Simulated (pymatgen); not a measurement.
# X-ray and neutron powder patterns of RbHO

RbHO (space group P2₁/m, No. 11); a = 4.172 Å, b = 4.156 Å, c = 5.952 Å and β = 104.2° (computed by DFT). The two patterns below are simulations from the same structure, for Cu Kα radiation (1.5418 Å) and neutrons of 1.622 Å (without magnetic scattering). The axis Q = 4π sin θ/λ doesn’t depend on the wavelength, so lines of the same planes stand at the same place.

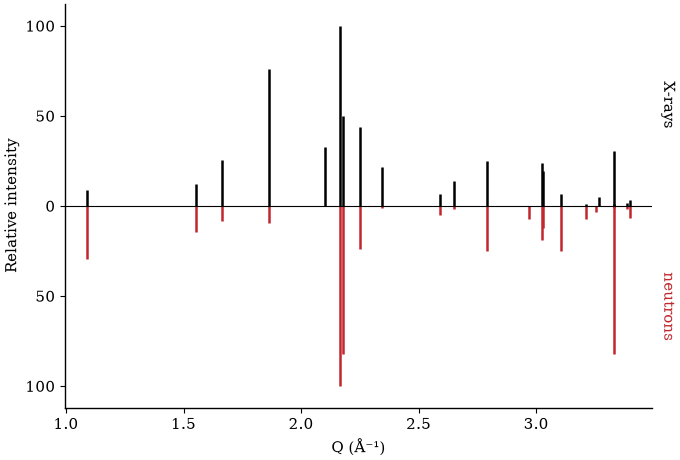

(110), at d = 2.899 Å, is the strongest line with both in the range shown. (112) goes from 31 % with X-rays to 82 % with neutrons. (011) goes from 76 % with X-rays to 9 % with neutrons. X-rays scatter from electrons, so Rb with 37 of them outweighs H with 1, and the atoms' scattering falls off towards high Q. Neutrons scatter from nuclei, without such a fall-off, and with scattering lengths that have nothing to do with the number of electrons: 7.1 fm for Rb, 5.8 fm for O and −3.7 fm for H. The negative sign of H means a phase opposite to that of the other nuclei. Both patterns are scaled to their strongest line in the range shown; lines under about 1 % are missing. The structure is taken as given: this run doesn't tell whether it is the form that the compound takes at room conditions.

Wall times of the underlying runs (pymatgen, RbHO), all on 1 thread of AMD EPYC 7R43 (Zen 3), shared host:

| run | wall time |
| --- | --- |
| X-ray powder pattern | 2.4 s |
| neutron powder pattern | 2.6 s |
